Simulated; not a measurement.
# TiSi2 (Zhiqinite): what the settings do to the optical spectrum

How far do the settings move the optical read-outs of TiSi2 (Zhiqinite)? The cell comes from an older database entry, whose edges can differ from later determinations, mostly by under a per cent.

Calculated with an electronic-structure code; DFT, PBE, plane-wave PAW, default files, scalar-relativistic, independent-particle optical response without local fields.

The database entry behind the starting cell is an old determination (1939), so it need not match the best structure at ambient conditions.

## 1. The structure

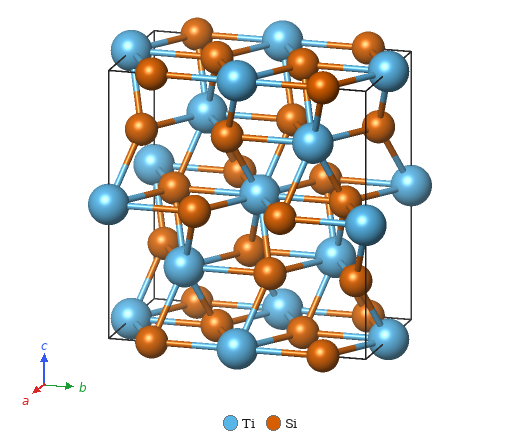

The starting structure, seen slightly off an axis (titanium blue, silicon orange). This picture shows the conventional cell, with its axes. Some periodic images of atoms are drawn too.

## 2. Spectrum

The spectrum is a sum over vertical transitions between filled and empty bands at the fixed density, so many empty bands are needed.

The input, input.yaml:

```yaml
crystal:
  lattice:
    - [0.0, 4.118, 4.2615]
    - [2.3865, 0.0, 4.2615]
    - [2.3865, 4.118, 0.0]
  atoms:
    - { symbol: Ti, position: [0.5, 0.5, 0.5] }
    - { symbol: Ti, position: [0.75, 0.75, 0.75] }
    - { symbol: Si, position: [0.833, 0.167, 0.833] }
    - { symbol: Si, position: [0.167, 0.833, 0.167] }
    - { symbol: Si, position: [0.417, 0.083, 0.417] }
    - { symbol: Si, position: [0.083, 0.417, 0.083] }
kpoints:
  mp_grid: { grid: [6, 6, 6] }
scf:
  occupations: { method: fermi_dirac, width: 0.05 }
hamiltonian:
  xc: pbe
  pseudopotentials: { kind: paw }
output:
  optics:
    e_range: [0, 20]
    de: 0.05
    sigma: 0.1
    drude_damping: 0.03
    nscf_kmesh: { grid: [6, 6, 6] }
    bands: { spectra_wanted_up_to: 20 }
```

On the command line:

```sh
$ dft run input.yaml --threads 4 --pin off --max-ram 8192MiB --backend cpu --events-out ev --progress --plain --runs-dir out
```

Numbers of over 12 decimals in the logs are rounded to 6 here.

The program printed:

```text
[...]
Crystal: 6 atoms, lattice volume = 83.761 Å³
Basis set: ecut = 420 eV, 1617 PW (Γ)
Bands: 26, of which v1, the nominal top of the filled ones, is band 20 counted from 1 (19 counted from 0)
[...]
Space group: Fddd (ITA 70), of the structure as read, at distance tolerance 4.4e-5 Å
k-points: 46 of 216
[...]
SCF 1 converged in 8 iterations: F = -7545.937679 eV  dr2 = 4.94e-12
[...]
SCF converged after 8 iterations
Free energy (F): -7545.937679 eV
[...]
Fermi energy:    12.742495 eV
[...]
(head of the table of spectra)
# intraband_term = drude
# n_periodic_directions = 3
# eps1_interband_at_0(xx yy zz xy xz yz) = 96.424109 122.316775 85.594227 0.000000 0.000000 0.000000
# eps1_interband_at_0_completed(xx yy zz) = 96.455573 122.349175 85.624261
# k_sum = mesh_cells
# eps2_relative_error = 0.0012
# drude_weight_relative_error = 0.0106
# eps1_interband_at_0_relative_error = 0.0056
# f_sum_interband_n_eff(xx yy zz) = 27.507951 27.426061 27.825451
# f_sum_interband_n_eff_momentum_only(xx yy zz) = 25.678127 25.588492 25.827028
# fermi_ev = 12.675866
# fermi_mp_grid = 6 6 6
# fermi_mp_shift = 0 0 0
# occupation_method = fermi_dirac
# smearing_width_ev = 5e-2
# drude_damping_ev = 3e-2
# drude_plasma_energy_squared_ev2(xx yy zz xy xz yz) = 27.339648 26.706920 23.892293 0.000000 0.000000 0.000000
# drude_plasma_energy_ev(xx yy zz) = 5.228733 5.167874 4.887974
# f_sum_intraband_n_eff(xx yy zz) = 1.660805 1.622368 1.451388
# f_sum_n_eff(xx yy zz) = 29.168755 29.048430 29.276839 of n_electrons = 40.000000
```

The job ended after 42 s (4 threads of Intel Xeon Platinum 8375C at 2.90GHz (Ice Lake), shared host; peak memory 1.6 GiB).

Numbers from this step:

```
main peak of the optical conductivity above 1 eV, first axis : 5.117 eV
Drude plasma energy, first axis                              : 5.229 eV
bands summed                                                 : 64
spectra valid up to                                          : 23.65 eV
program's estimate of the k-sum error in Im epsilon          : 0.12 %
electrons in the f-sum                                       : 29.17
```

The Im ε has structure finer than the step of the table below, so its rows give means over 1 eV, whole bins alone (the curve runs from 0.3 to 18.1 eV). Peaks (eV: height): E ∥ x 1.4: 27.3, 3.0: 23.9, 5.1: 23.4; E ∥ y 0.8: 35.7, 2.1: 24.9, 4.8: 24.4; E ∥ z 0.8: 34.2, 3.9: 27.5.

The Im ε by photon energy; means over each step:

```tsv
photon energy (eV)	E ∥ x	E ∥ y	E ∥ z
1	19.4	27.8	28.6
2	18.5	20.8	19.8
3	20.3	16.3	21.0
4	20.3	16.6	24.7
5	22.3	22.0	20.1
6	14.8	15.3	12.8
7	6.39	6.03	6.39
8	3.22	3.26	3.00
9	1.95	1.91	1.75
10	1.03	1.18	1.14
11	0.690	0.883	0.851
12	0.445	0.577	0.567
13	0.313	0.411	0.403
14	0.227	0.320	0.292
15	0.185	0.220	0.209
16	0.138	0.155	0.148
17	0.114	0.127	0.130
```

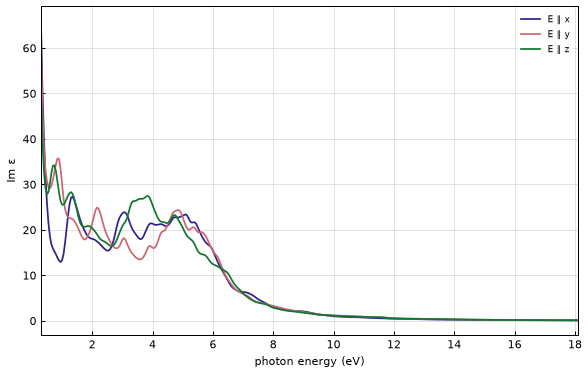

Im ε, plotted against photon energy.

## 3. Functional LDA

The cell stays as it is, so only the potential changes with the functional.

This step: DFT, LDA, plane-wave PAW, default files, scalar-relativistic, independent-particle optical response without local fields.

input.yaml, as its differences from that of step 2:

```diff
@@ -17,3 +17,3 @@
 hamiltonian:
-  xc: pbe
+  xc: lda
   pseudopotentials: { kind: paw }
```

The program printed:

```text
[...]
Crystal: 6 atoms, lattice volume = 83.761 Å³
Basis set: ecut = 420 eV, 1617 PW (Γ)
Bands: 26, of which v1, the nominal top of the filled ones, is band 20 counted from 1 (19 counted from 0)
[...]
k-points: 46 of 216
[...]
SCF 1 converged in 8 iterations: F = -7339.200567 eV  dr2 = 7.32e-12
[...]
SCF converged after 8 iterations
Free energy (F): -7339.200567 eV
[...]
Fermi energy:    12.466623 eV
[...]
(head of the table of spectra)
# intraband_term = drude
# n_periodic_directions = 3
[...]
# eps1_interband_at_0_completed(xx yy zz) = 97.490158 122.689216 86.280565
# k_sum = mesh_cells
# eps2_relative_error = 0.0012
# drude_weight_relative_error = 0.0115
# eps1_interband_at_0_relative_error = 0.0056
# f_sum_interband_n_eff(xx yy zz) = 27.411242 27.323979 27.728394
# f_sum_interband_n_eff_momentum_only(xx yy zz) = 25.780401 25.694083 25.931906
# fermi_ev = 12.402360
# fermi_mp_grid = 6 6 6
# fermi_mp_shift = 0 0 0
# occupation_method = fermi_dirac
# smearing_width_ev = 5e-2
# drude_damping_ev = 3e-2
[...]
# drude_plasma_energy_ev(xx yy zz) = 5.181969 5.122627 4.845660
# f_sum_intraband_n_eff(xx yy zz) = 1.631230 1.594084 1.426368
# f_sum_n_eff(xx yy zz) = 29.042472 28.918062 29.154762 of n_electrons = 40.000000
```

Wall time 42 s (4 threads); peak memory 1.6 GiB.

Read-outs, printed or worked out from the files:

| Item | Value |
| --- | --- |
| main peak of the optical conductivity above 1 eV, first axis | 5.036 eV |
| Drude plasma energy, first axis | 5.182 eV |
| spectra valid up to | 23.61 eV |
| electrons in the f-sum | 29.04 |

The runs together, line E ∥ x. Im ε, E ∥ x against photon energy; read off at these points:

```tsv
photon energy (eV)	base run	functional LDA
1.0	13.3	13.5
1.4	26.6	27.0
2.0	18.0	18.1
3.0	23.6	24.4
4.0	21.3	21.7
5.0	23.1	23.7
6.0	15.4	15.0
7.0	6.32	6.29
8.0	3.01	2.92
9.0	2.06	2.04
10.0	0.979	0.962
11.0	0.685	0.684
12.0	0.433	0.429
13.0	0.318	0.310
14.0	0.226	0.226
15.0	0.188	0.187
16.0	0.139	0.140
17.0	0.114	0.115
18.0	0.0816	0.0805
```

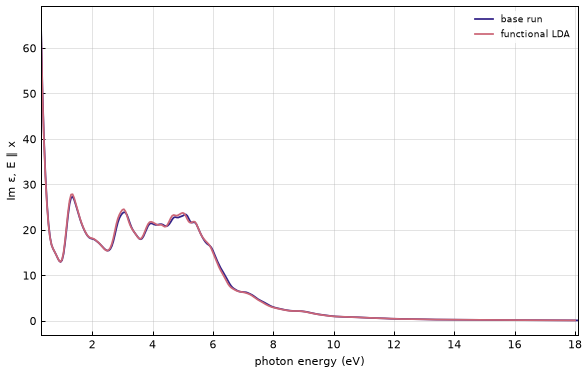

Im ε, E ∥ x, plotted against photon energy.

The conductivity's main peak above 1 eV goes from 5.12 to 5.04 eV and the Drude plasma energy along the first axis goes from 5.23 to 5.18 eV, at about the same cost.

## 4. Functional r2SCAN

Against step 2, at the same geometry, the functional and the cutoff change.

One rung up from the GGA: a meta-GGA.

This step: DFT, r2SCAN, plane-wave PAW, default files, scalar-relativistic, independent-particle optical response without local fields.

input.yaml, as its differences from that of step 3:

```diff
@@ -17,3 +17,3 @@
 hamiltonian:
-  xc: lda
+  xc: r2scan
   pseudopotentials: { kind: paw }
```

Total energies of two functionals don't compare. The cutoff isn't typed and follows the default for these files.

The program printed:

```text
[...]
Crystal: 6 atoms, lattice volume = 83.761 Å³
Basis set: ecut = 500 eV, 2129 PW (Γ), exchange–correlation on 180×144×144 points (64 copies of the dense FFT grid, shifted against one another)
Bands: 26, of which v1, the nominal top of the filled ones, is band 20 counted from 1 (19 counted from 0)
[...]
k-points: 46 of 216
[...]
SCF 1 converged in 9 iterations: F = -7568.199402 eV  dr2 = 9.17e-12
[...]
SCF converged after 9 iterations
Free energy (F): -7568.199402 eV
[...]
Fermi energy:    12.789382 eV
[...]
(head of the table of spectra)
# intraband_term = drude
# n_periodic_directions = 3
[...]
# eps1_interband_at_0_completed(xx yy zz) = 87.883045 116.198838 78.585748
# k_sum = mesh_cells
# eps2_relative_error = 0.0012
# drude_weight_relative_error = 0.0128
# eps1_interband_at_0_relative_error = 0.0057
# f_sum_interband_n_eff(xx yy zz) = 29.030352 28.945696 29.352600
# f_sum_interband_n_eff_momentum_only(xx yy zz) = 24.341093 24.247278 24.462752
# fermi_ev = 12.715572
# fermi_mp_grid = 6 6 6
# fermi_mp_shift = 0 0 0
# occupation_method = fermi_dirac
# smearing_width_ev = 5e-2
# drude_damping_ev = 3e-2
[...]
# drude_plasma_energy_ev(xx yy zz) = 5.430695 5.366480 5.085558
# f_sum_intraband_n_eff(xx yy zz) = 1.791581 1.749463 1.571097
# f_sum_n_eff(xx yy zz) = 30.821934 30.695159 30.923697 of n_electrons = 40.000000
```

Elapsed: 71 s, on 4 threads; peak memory 1.9 GiB; 4.5 min of CPU time.

This step gave:

| Quantity | Value |
| --- | --- |
| main peak of the optical conductivity above 1 eV, first axis | 5.616 eV |
| Drude plasma energy, first axis | 5.431 eV |
| spectra valid up to | 24.89 eV |
| electrons in the f-sum | 30.82 |

The Im ε, E ∥ x has structure finer than the step of the table below, so its rows give means over 1 eV, whole bins alone (the curve runs from 0.3 to 18.1 eV). Peaks (eV: height): base run 1.4: 27.3, 3.0: 23.9, 5.1: 23.4; functional r2SCAN 1.4: 24.6, 3.2: 21.4, 5.6: 21.9.

The runs together, line E ∥ x. The Im ε, E ∥ x by photon energy; means over each step:

```tsv
photon energy (eV)	base run	functional r2SCAN
1	19.4	17.3
2	18.5	18.1
3	20.3	18.0
4	20.3	18.2
5	22.3	20.3
6	14.8	17.8
7	6.39	8.52
8	3.22	4.56
9	1.95	2.34
10	1.03	1.48
11	0.690	0.830
12	0.445	0.589
13	0.313	0.392
14	0.227	0.286
15	0.185	0.217
16	0.138	0.176
17	0.114	0.133
```

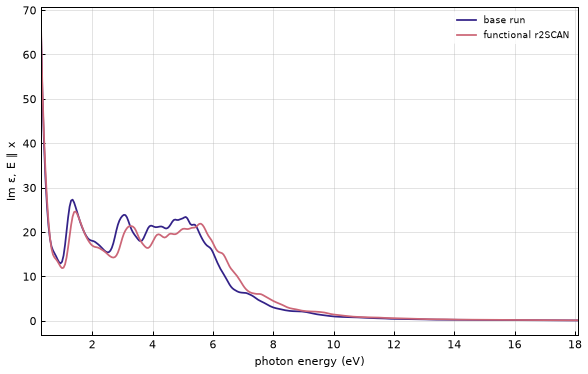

Im ε, E ∥ x, plotted against photon energy.

The conductivity's main peak above 1 eV goes from 5.12 to 5.62 eV and the Drude plasma energy along the first axis goes from 5.23 to 5.43 eV, at 1.7 times the base run's time.

## 5. The ladder

Times are for 4 threads of Intel Xeon Platinum 8375C at 2.90GHz (Ice Lake), shared host. The series side by side:

```tsv
no.	run	Drude plasma energy, first axis (eV)	main peak of the optical conductivity above 1 eV, first axis (eV)	time	memory (GiB)
1	spectrum	5.229	5.117	42 s	1.6
2	functional LDA	5.182	5.036	42 s	1.6
3	functional r2SCAN	5.431	5.616	71 s	1.9
```

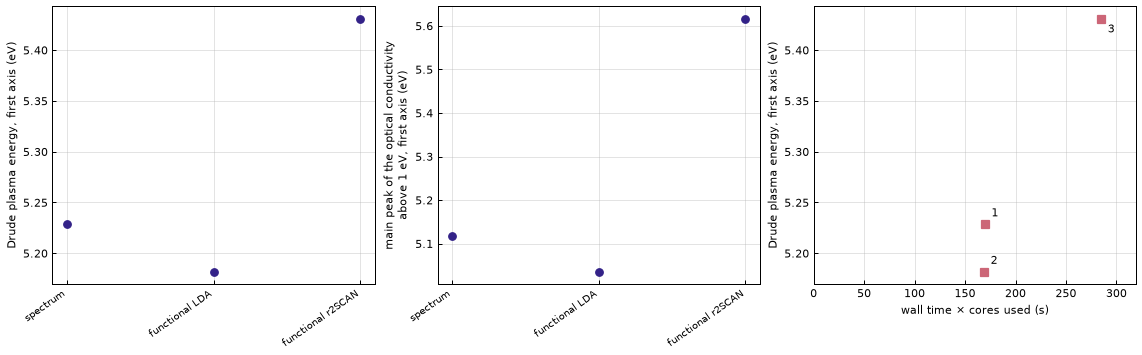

The series as plots; the last panel sets the first result against cost, with the runs numbered as in the table.

## 6. Summary of results

```yaml
main_peak_of_the_optical_conductivity_above_1_ev_first_axis: 5.12 eV
drude_plasma_energy_first_axis: 5.23 eV
```

In words: The Drude plasma energy along the first axis moves most in “functional r2SCAN” (+4 %). It changes by under 1 % in “functional LDA”. Along x the bare Drude plasma energy is 5.2 eV; Re ε first rises through zero at 0.97 eV, far lower, because interband transitions screen the carriers. Im ε is 13 there, so the loss peak at that energy is weak. Across the runs of step 5 the Drude plasma energy, first axis runs from 5.18 eV (functional LDA) to 5.43 eV (functional r2SCAN), while the wall time spans a factor of 1.7. In the base run ε includes the program's bounded estimate of what the bands above those summed add. The carriers' damping of 0.03 eV is typed, not computed; at 0.8 eV the carriers give 11 % of Im ε along the first axis; the rest comes from the sum over bands, which at low energy also holds close bands and the noise of the mesh. The Fermi-Dirac width of 0.05 eV acts as an electron temperature of 580 K in the carriers' term.

[Logs are printed without paths, hosts, clocks, repeated set-up lines and the standing remarks that a program may print on its own settings, such as how far it seeks lower states.]

[Hosts, paths, dates, database ids (printed as entryN), source tags and the programs' standing remarks are cut or masked in the printed files.]
